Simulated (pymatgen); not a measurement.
# Replacing Sc by In in Sc₂FeS₄: what the powder lines tell

Sc₂FeS₄ in the cubic space group Fd3̄m, with a = 10.525 Å. Kinematic patterns for neutrons of 1.909 Å, with 50 % of the Sc atoms replaced at random by In. Each pattern is scaled to its strongest line.

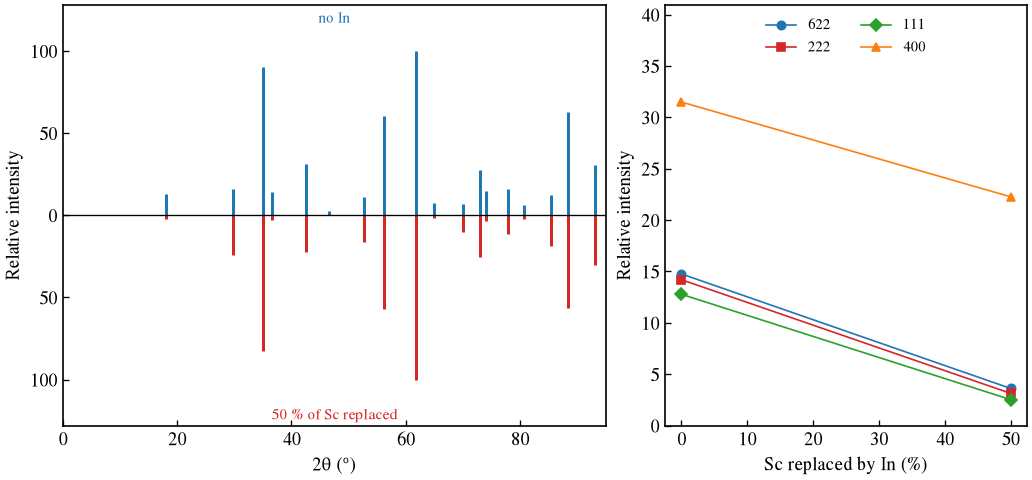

(622) at 73.96° changes most, from 15 % of the strongest line to 4 %. For neutrons Sc has a scattering length of 12.3 fm and In one of 4.1 fm, so the site's average goes to 8.2 fm. The cell was kept fixed, so the lines stay where they are; in a real solid solution the lattice constants would change too and shift them.

Values given without a source come from calculations.

Wall times of the underlying runs (pymatgen, neutron powder pattern, Sc2FeS4): 2 runs, 2 s each, on 1 thread of Arm Neoverse V1, shared host.
